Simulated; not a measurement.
# PbF4 (model structure): convergence and level of theory in optics

Aim: to see which settings the spectrum of PbF4 (model structure) depends on, and what each costs. The cell was made here by substitution or stacking, whether or not such a phase is known.

Program: an electronic-structure code. Level of theory: DFT, PBE, plane-wave PAW, default files, scalar-relativistic, independent-particle optical response without local fields. Results are calculated unless marked as measured.

## 1. The structure

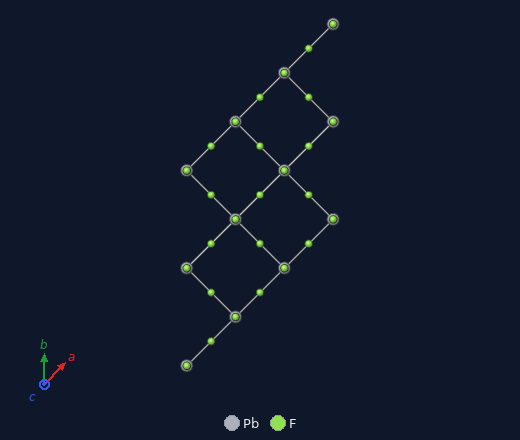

The cell as given, from above (lead light grey, fluorine green). 3×2×1 cells are drawn. Some periodic images of atoms are drawn too.

The cell holds 5 atoms: 1 Pb and 4 F. Its edges and angles: a = 4.120 Å, b = 5.826 Å, c = 31.447 Å, α = 90.0°, β = 90.0°, γ = 45.0°. All Sn replaced by Pb in a single layer of SnF4. Vacuum lies along c. The height across the vacuum is the one that the program set for its solve, not the one typed.

## 2. Relaxation

The structure was built or cut out here, so it is relaxed before any spectrum is computed.

This step: DFT, PBE, plane-wave PAW, default files, scalar-relativistic, relaxation.

File input.yaml:

```yaml
crystal:
  lattice:
    - [4.11952316, 0.0, 0.0]
    - [4.11952316, 4.11952316, 0.0]
    - [0.0, 0.0, 19.75882]
  atoms:
    - { symbol: Pb, position: [0.0, 0.0, 0.5] }
    - { symbol: F, position: [0.5, 0.5, 0.5] }
    - { symbol: F, position: [0.5, 0.0, 0.5] }
    - { symbol: F, position: [0.0, 0.0, 0.59675033] }
    - { symbol: F, position: [0.0, 0.0, 0.40324967] }
  periodic: [true, true, false]
kpoints:
  mp_grid: { grid: [9, 9, 1] }
scf:
  occupations: { method: fermi_dirac, width: 0.05 }
hamiltonian:
  xc: pbe
  pseudopotentials: { kind: paw }
output:
  forces: true
  stress: true
relax:
  f_tol: 0.02
  max_steps: 50
  cell: {}
```

Command:

```
$ dft run input.yaml --threads 4 --pin off --max-ram 8192MiB --backend cpu --events-out ev --progress --plain --runs-dir out
```

Numbers of over 12 decimals in the logs are rounded to 6 here.

Log:

```text
[...]
cell:  # Å, volume = 604.7466 Å³
    - [4.385300, 0, 0.0]
    - [4.385300, 4.385300, 0.0]
    - [0.0, 0.0, 31.446689]
  atoms:
    - { symbol: Pb, position: [0, 0, 0.314164] }
    - { symbol: F, position: [0.500000, 0.500000, 0.314164] }
    - { symbol: F, position: [0.500000, 0, 0.314164] }
    - { symbol: F, position: [0, 0, 0.377122] }
    - { symbol: F, position: [0, 0, 0.251206] }
[key lines of the parts left out:]
SCF converged after 8 iterations
Free energy (F): -15137.866140 eV
Fermi energy:    -9.124147 eV
P = ½ c Tr σ = 0.0401 N/m
```

Elapsed: 23 s, on 4 threads of Intel Xeon Platinum 8488C (Sapphire Rapids), shared host; peak memory 1.1 GiB.

With the open boundary the program solves in a cell lengthened to 31.4 Å along the normal; volumes below are of that cell.

The steps of the relaxation:

```tsv
step	energy less that of the first step (eV)	largest force component (eV/Å)	volume (Å³)
1	0.0000	1.9058	533.67
2	-0.5051	0.1369	578.54
3	-0.5211	0.0165	590.53
4	-0.5205	0.0007	593.03
5*	-0.5985	0.0044	593.03
6	-0.6031	0.0062	601.98
7	-0.6016	0.0217	605.14
8	-0.6019	0.0006	604.75
9*	-0.6093	0.0015	604.75
```

Relaxation steps marked * repeat the geometry before them on a plane-wave basis chosen anew for their cell, so energy and pressure can jump there.

The run keeps the 16 symmetry operations that it works with, so distortions that break them were not tested.

```tsv
cell as run	before	after	change
a (Å)	4.120	4.385	+6.5 %
b (Å)	5.826	6.202	+6.5 %
```

The atoms that moved most (Å, along periodic axes as changes of fractional coordinates times the final cell, across vacuum about the mean position):

```tsv
atom	dx	dy	dz	length
F5	0.000	0.000	-0.068	0.068
F4	0.000	0.000	0.068	0.068
```

The relaxed structure:

```cif
data_structure
_symmetry_space_group_name_H-M 'P 1'
_symmetry_Int_Tables_number 1
_cell_length_a 4.3853
_cell_length_b 6.2018
_cell_length_c 31.4467
_cell_angle_alpha 90.000
_cell_angle_beta 90.000
_cell_angle_gamma 45.000
_cell_volume 604.75
loop_
_atom_site_label
_atom_site_type_symbol
_atom_site_fract_x
_atom_site_fract_y
_atom_site_fract_z
_atom_site_occupancy
Pb1 Pb 0.00000 0.00000 0.31416 1
F2 F 0.50000 0.50000 0.31416 1
F3 F 0.50000 0.00000 0.31416 1
F4 F 0.00000 0.00000 0.37712 1
F5 F 0.00000 0.00000 0.25121 1
```

The relaxation ends with a largest force component of 0.0015 eV/Å.

## 3. Spectrum

The spectrum is a sum over vertical transitions between filled and empty bands at the fixed density, so many empty bands are needed.

This step: DFT, PBE, plane-wave PAW, default files, scalar-relativistic, independent-particle optical response without local fields.

File input.yaml:

```yaml
crystal:
  lattice:
    - [4.3852995065, 0.0, 0.0]
    - [4.3852995065, 4.3852995065, 0.0]
    - [0.0, 0.0, 18.96]
  atoms:
    - { symbol: Pb, position: [0.0, 0.0, 0.5] }
    - { symbol: F, position: [0.5, 0.5, 0.5] }
    - { symbol: F, position: [0.5, 0.0, 0.5] }
    - { symbol: F, position: [0.0, 0.0, 0.6044207312] }
    - { symbol: F, position: [0.0, 0.0, 0.3955792688] }
kpoints:
  mp_grid: { grid: [9, 9, 1] }
scf:
  occupations: { method: fixed }
hamiltonian:
  xc: pbe
  pseudopotentials: { kind: paw }
output:
  optics:
    e_range: [0, 15]
    de: 0.05
    sigma: 0.15
    nscf_kmesh: { grid: [12, 12, 1] }
    bands: { spectra_wanted_up_to: 15 }
```

Log:

```text
[...]
Crystal: 5 atoms, lattice volume = 364.617 Å³
Basis set: ecut = 420 eV, 7215 PW (Γ)
Bands: 26, of which v1, the nominal top of the filled ones, is band 21 counted from 1 (20 counted from 0)
[...]
k-points: 15 of 81
[...]
SCF 1 converged in 9 iterations: F = -15137.866480 eV  dr2 = 3.03e-12
[...]
SCF converged after 9 iterations
Free energy (F): -15137.866480 eV
[...]
Fermi energy:    -8.029708 eV
[...]
(head of the table of spectra)
# eps_inf(xx yy zz) = 1.436692 1.436692 1.599467
# eps_inf_bands = all
# eps_inf_summed_bands(xx yy zz) = 1.371200 1.371200 1.533584
# eps_inf_completed(xx yy zz) = 1.436692 1.436692 1.599467
# k_sum = mesh_cells
# eps2_relative_error = 0.0007
# eps_inf_relative_error = 0.0047
# f_sum_n_eff(xx yy zz) = 11.481231 11.481231 11.465863 of n_electrons = 42.000000
# f_sum_n_eff_momentum_only(xx yy zz) = 9.204675 9.204675 9.807339
# n_bands = 59
# n_bands_set_by = photon_energy
# valid_up_to_ev = 20.012054
# evaluated_top_ev = 42.750000
# all_electron_strengths = true
# band_completion = completed
# lanczos_steps = 10
# wanted_up_to_ev = 15.000000
# change_inside_cells = 0.0007 (estimated)
```

Elapsed: 18 s, on 4 threads; peak memory 1.3 GiB.

This step gave:

| Quantity | Value |
| --- | --- |
| static polarisability along x | 0.6589 Å |
| onset (0.5 % absorbance, or the direct gap if higher) | 3.030 eV |
| strongest absorbance peak | 9.127 eV |
| peak absorbance | 5.790 % |
| least direct gap on the mesh | 2.757 eV |
| bands summed | 59 |
| spectra valid up to | 20.01 eV |
| program's estimate of the k-sum error in Im epsilon | 0.07 % |
| electrons in the f-sum | 11.48 |

The absorbance of the free sheet, E ∥ x or y has structure finer than the step of the table below, so its rows give means over 1 eV, whole bins alone (the curve runs from 0 to 15 eV). Peaks (eV: height): 4.2: 2.38, 5.0: 2.93, 6.2: 4.54, 9.2: 5.75, 9.8: 4.59, 12.1: 3.31, 14.4: 3.53.

Table of absorbance of the free sheet, E ∥ x or y by photon energy; means over each step:

```tsv
photon energy (eV)	absorbance of the free sheet, E ∥ x or y (%)
2	0
3	0.383
4	1.84
5	1.70
6	2.21
7	0.982
8	0.0328
9	2.86
10	4.09
11	2.69
12	2.93
13	2.37
14	2.48
```

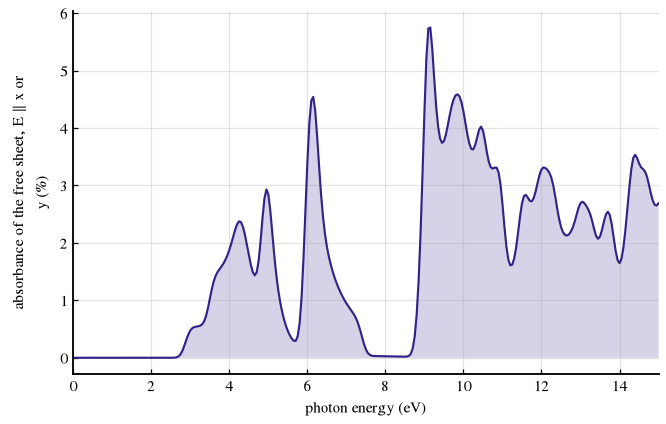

Absorbance of the free sheet, E ∥ x or y, plotted against photon energy.

## 4. Coarser mesh, 6×6×1

A change of the response mesh tests the sum over the zone.

input.yaml, as its differences from that of step 3:

```diff
@@ -23,3 +23,3 @@
     sigma: 0.15
-    nscf_kmesh: { grid: [12, 12, 1] }
+    nscf_kmesh: { grid: [6, 6, 1] }
     bands: { spectra_wanted_up_to: 15 }
```

Log:

```text
[...]
Crystal: 5 atoms, lattice volume = 364.617 Å³
Basis set: ecut = 420 eV, 7215 PW (Γ)
Bands: 26, of which v1, the nominal top of the filled ones, is band 21 counted from 1 (20 counted from 0)
[...]
k-points: 15 of 81
[...]
SCF 1 converged in 9 iterations: F = -15137.866480 eV  dr2 = 3.03e-12
[...]
SCF converged after 9 iterations
Free energy (F): -15137.866480 eV
[...]
Fermi energy:    -8.029708 eV
[...]
(head of the table of spectra)
# eps_inf(xx yy zz) = 1.436879 1.436879 1.599372
# eps_inf_bands = all
# eps_inf_summed_bands(xx yy zz) = 1.371129 1.371129 1.533498
# eps_inf_completed(xx yy zz) = 1.436879 1.436879 1.599372
# k_sum = mesh_cells
# eps2_relative_error = 0.0014
# eps_inf_relative_error = 0.0060
# f_sum_n_eff(xx yy zz) = 11.494813 11.494813 11.473106 of n_electrons = 42.000000
# f_sum_n_eff_momentum_only(xx yy zz) = 9.209326 9.209326 9.810634
# n_bands = 59
# n_bands_set_by = photon_energy
# valid_up_to_ev = 20.013784
# evaluated_top_ev = 42.800000
# all_electron_strengths = true
# band_completion = completed
# lanczos_steps = 10
# wanted_up_to_ev = 15.000000
# change_inside_cells = 0.0016 (estimated)
```

It took 8.5 s on 4 threads; peak memory 1.2 GiB.

This step gave:

| Quantity | Value |
| --- | --- |
| static polarisability along x | 0.6592 Å |
| onset (0.5 % absorbance, or the direct gap if higher) | 3.031 eV |
| strongest absorbance peak | 9.128 eV |
| peak absorbance | 5.779 % |
| program's estimate of the k-sum error in Im epsilon | 0.14 % |
| electrons in the f-sum | 11.49 |

The absorbance of the free sheet has structure finer than the step of the table below, so its rows give means over 1 eV, whole bins alone (the curve runs from 0 to 15 eV). Peaks (eV: height): base run 4.2: 2.38, 5.0: 2.93, 6.2: 4.54, 9.2: 5.75, 9.8: 4.59, 12.1: 3.31, 14.4: 3.53; coarser mesh, 6×6×1 4.2: 2.37, 5.0: 2.93, 6.2: 4.54, 9.2: 5.74, 9.8: 4.58, 12.1: 3.31, 14.4: 3.53.

The runs together. Table of absorbance of the free sheet by photon energy; means over each step:

```tsv
photon energy (eV)	base run (%)	coarser mesh, 6×6×1 (%)
2	0	0
3	0.383	0.383
4	1.84	1.84
5	1.70	1.70
6	2.21	2.21
7	0.982	0.981
8	0.0328	0.0328
9	2.86	2.86
10	4.09	4.10
11	2.69	2.69
12	2.93	2.93
13	2.37	2.37
14	2.48	2.48
```

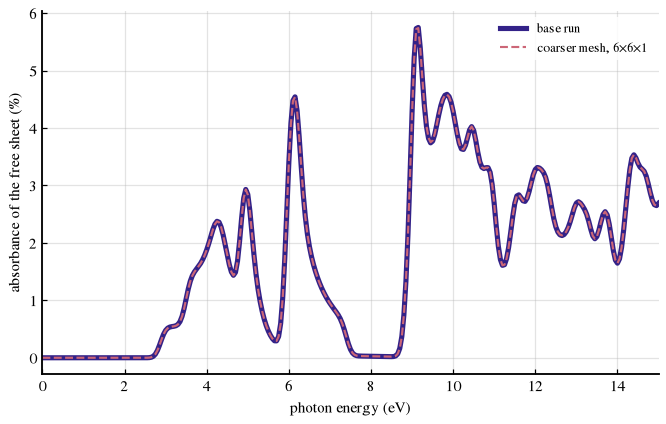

Absorbance of the free sheet against photon energy.

The static polarisability stays at 0.659 Å, the least direct gap stays at 2.76 eV, the onset stays at 3.03 eV and the strongest peak stays at 9.13 eV, in 48 % of the base run's time.

## 5. Functional LDA

Another local or semilocal functional on the same cell shows how much of the result is the choice of functional.

This step: DFT, LDA, plane-wave PAW, default files, scalar-relativistic, independent-particle optical response without local fields.

input.yaml, as its differences from that of step 4:

```diff
@@ -16,3 +16,3 @@
 hamiltonian:
-  xc: pbe
+  xc: lda
   pseudopotentials: { kind: paw }
@@ -23,3 +23,3 @@
     sigma: 0.15
-    nscf_kmesh: { grid: [6, 6, 1] }
+    nscf_kmesh: { grid: [12, 12, 1] }
     bands: { spectra_wanted_up_to: 15 }
```

Log:

```text
[...]
Crystal: 5 atoms, lattice volume = 364.617 Å³
Basis set: ecut = 420 eV, 7215 PW (Γ)
Bands: 26, of which v1, the nominal top of the filled ones, is band 21 counted from 1 (20 counted from 0)
[...]
k-points: 15 of 81
[...]
SCF 1 converged in 10 iterations: F = -14774.678995 eV  dr2 = 3.18e-13
[...]
SCF converged after 10 iterations
Free energy (F): -14774.678995 eV
[...]
Fermi energy:    -8.324501 eV
[...]
(head of the table of spectra)
# eps_inf(xx yy zz) = 1.456558 1.456558 1.619249
# eps_inf_bands = all
# eps_inf_summed_bands(xx yy zz) = 1.392652 1.392652 1.554475
# eps_inf_completed(xx yy zz) = 1.456558 1.456558 1.619249
# k_sum = mesh_cells
# eps2_relative_error = 0.0008
# eps_inf_relative_error = 0.0045
# f_sum_n_eff(xx yy zz) = 11.960383 11.960383 11.878440 of n_electrons = 42.000000
# f_sum_n_eff_momentum_only(xx yy zz) = 9.611627 9.611627 10.166674
# n_bands = 59
# n_bands_set_by = photon_energy
# valid_up_to_ev = 19.802949
# evaluated_top_ev = 42.500000
# all_electron_strengths = true
# band_completion = completed
# lanczos_steps = 10
# wanted_up_to_ev = 15.000000
# change_inside_cells = 0.0007 (estimated)
```

It took 18 s on 4 threads; peak memory 1.3 GiB; 69 s of CPU time.

Numbers from this step:

| Property | Result |
| --- | --- |
| static polarisability along x | 0.6888 Å |
| onset (0.5 % absorbance, or the direct gap if higher) | 2.897 eV |
| strongest absorbance peak | 8.927 eV |
| peak absorbance | 6.061 % |
| least direct gap on the mesh | 2.628 eV |
| spectra valid up to | 19.80 eV |
| program's estimate of the k-sum error in Im epsilon | 0.08 % |
| electrons in the f-sum | 11.96 |

The absorbance of the free sheet has structure finer than the step of the table below, so its rows give means over 0.5 eV, whole bins alone (the curve runs from 0 to 15 eV). Peaks (eV: height): base run 4.25: 2.38, 4.95: 2.93, 6.15: 4.54, 9.15: 5.75, 9.85: 4.59, 12.05: 3.31, 14.40: 3.53; functional LDA 6.05: 4.42, 8.95: 6.02, 9.85: 4.43, 10.55: 4.92, 11.70: 3.08, 13.05: 3.01, 14.55: 3.71.

The runs together. Absorbance of the free sheet against photon energy; means over each step:

```tsv
photon energy (eV)	base run (%)	functional LDA (%)
2.0	0	0
2.5	0.00698	0.0463
3.0	0.400	0.512
3.5	1.03	1.28
4.0	1.92	2.07
4.5	1.86	1.71
5.0	2.24	2.15
5.5	0.558	0.502
6.0	2.89	3.29
6.5	2.16	1.83
7.0	0.965	0.876
7.5	0.239	0.187
8.0	0.0263	0.0239
8.5	0.0586	0.718
9.0	3.64	4.83
9.5	4.10	3.77
10.0	4.19	4.08
10.5	3.70	4.34
11.0	2.55	1.95
11.5	2.43	2.32
12.0	3.12	2.65
12.5	2.44	2.16
13.0	2.54	2.79
13.5	2.30	2.44
14.0	2.08	2.34
14.5	3.32	3.16
```

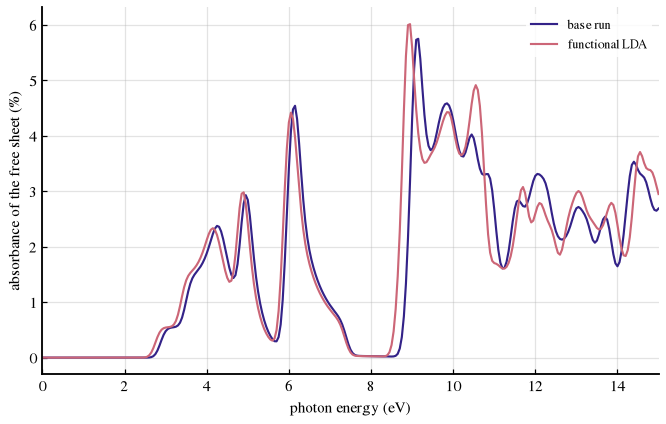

Absorbance of the free sheet, plotted against photon energy.

The static polarisability goes from 0.659 to 0.689 Å, the least direct gap goes from 2.76 to 2.63 eV, the onset goes from 3.03 to 2.90 eV and the strongest peak goes from 9.13 to 8.93 eV, at about the same cost.

## 6. A changed input

In this try the input is made faulty on purpose, to show what that does.

This step: DFT, PBE, plane-wave PAW, default files, scalar-relativistic, independent-particle optical response without local fields.

input.yaml, the sections that differ from step 5:

```yaml
scf:
  occupations: { method: fixed }
  max_iter: 60
hamiltonian:
  xc: pbe
  pseudopotentials: { kind: paw }
output:
  optics:
    e_range: [0, 15]
    de: 0.05
    sigma: 0.02
    nscf_kmesh: { grid: [4, 4, 1] }
    bands: { spectra_wanted_up_to: 15 }
    kdotp_interpolation: "off"
# crystal, kpoints: as in step 5
```

Log:

```text
[...]
Crystal: 5 atoms, lattice volume = 364.617 Å³
Basis set: ecut = 420 eV, 7215 PW (Γ)
Bands: 26, of which v1, the nominal top of the filled ones, is band 21 counted from 1 (20 counted from 0)
Symmetry: 16 space group operations
[...]
k-points: 15 of 81
[...]
SCF iter   1: F=—  HF=-15137.863843 eV  |F-HF|=—  |Δ(HF+E_count)|=         —  Δρ=2.34e-3  dr2=1.11e-2  ethr=1.77e-3  ⟨swp⟩=5.3  Hψ=1728  notcnv=0  defer=37
[...]
SCF iter   9: F=-15137.866480 eV  HF=-15137.866480 eV  |F-HF|=1.09e-11  |Δ(HF+E_count)|=  5.24e-10  Δρ=4.48e-8  dr2=3.03e-12  ethr=1.00e-12  ⟨swp⟩=12.5  Hψ=1963  notcnv=0
SCF 1 converged in 9 iterations: F = -15137.866480 eV  dr2 = 3.03e-12
[...]
NSCF: frozen V_eff on 6 k-points
[...]
WARN: output.optics: on 2 of the rows wanted, those up to 15.000 eV, the energy-loss function is not bounded in the bands left out, and is left empty along some axis. In full: what the bands over the 57 summed would add to eps1, eps2 and the energy-loss function is held between a lower and an upper bound (15 Lanczos steps). eps1, eps2 and their loss function (loss_summed_bands) are given on every row as the summed ba [...]
SCF converged after 9 iterations
Free energy (F): -15137.866480 eV
[...]
Internal energy: -15137.866480 eV  (E = F + TS)
E sigma→0 (E₀):  -15137.866480 eV
Fermi energy:    -8.029708 eV
[...]
--- Band table (eV; the first three rows and the last of 15) ---
  k-point 0: bands = [... 17 lower, -8.3094, -8.3094, -8.1937, -8.1937, -5.4367, 1.2904, 1.4352, 2.5478, ... 1 higher]
  k-point 1: bands = [... 17 lower, -8.3204, -8.3099, -8.1927, -8.1720, -5.3443, 1.3747, 1.5047, 2.6046, ... 1 higher]
  k-point 2: bands = [... 17 lower, -8.3484, -8.3118, -8.1903, -8.1214, -5.0555, 1.5820, 1.6234, 2.5710, ... 1 higher]
  k-point 14: bands = [... 17 lower, -8.4646, -8.2989, -8.0310, -8.0297, -2.9663, 0.6757, 0.7003, 2.9516, ... 1 higher]
```

It took 5 s on 4 threads; peak memory 0.8 GiB; 18 s of CPU time.

The column dr2 measures how far the density is from self-consistency, as an energy; F and HF (Harris–Foulkes) agree once it is small.

The run finished. A setting was moved off its sound value on purpose, so it serves as a test and not as the result.

The fault put into the input: a coarse mesh summed at its points with narrow lines (output.optics.kdotp_interpolation = "off", output.optics.nscf_kmesh.grid = [4, 4, 1] and output.optics.sigma = 0.02).

The base run's input doesn't have this fault.

The static polarisability stays at 0.659 Å and the least direct gap stays at 2.76 eV, in 28 % of the base run's time. The lines are 0.02 eV wide here and 0.15 eV there, which moves peaks by itself.

The absorbance of the free sheet has structure finer than the step of the table below, so its rows give means over 1 eV, whole bins alone (the curve runs from 0 to 15 eV). Peaks (eV: height): sound run 4.2: 2.38, 5.0: 2.93, 6.2: 4.54, 9.2: 5.75, 9.8: 4.59, 12.1: 3.31, 14.4: 3.53; this run 6.0: 17.5, 6.4: 19.2, 9.1: 28.5, 9.6: 19.8, 12.2: 16.3, 12.6: 11.9, 14.4: 14.8.

The runs together. Table of absorbance of the free sheet by photon energy; means over each step:

```tsv
photon energy (eV)	sound run (%)	this run (%)
2	0	0
3	0.383	0.540
4	1.84	1.57
5	1.70	1.42
6	2.21	2.28
7	0.982	0.874
8	0.0328	0.0207
9	2.86	2.51
10	4.09	3.37
11	2.69	2.80
12	2.93	3.02
13	2.37	2.58
14	2.48	3.01
```

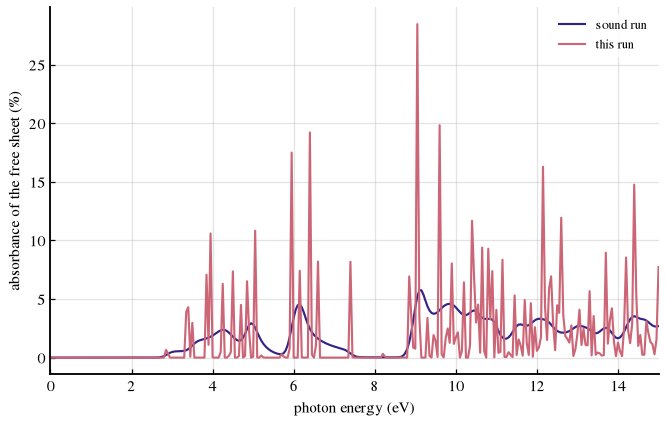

Absorbance of the free sheet, plotted against photon energy.

[end of part 1 of 2]

[Logs are printed without paths, hosts, clocks, repeated set-up lines and the standing remarks that a program may print on its own settings, such as how far it seeks lower states.]

[Hosts, paths, dates, database ids (printed as entryN), source tags and the programs' standing remarks are cut or masked in the printed files.]
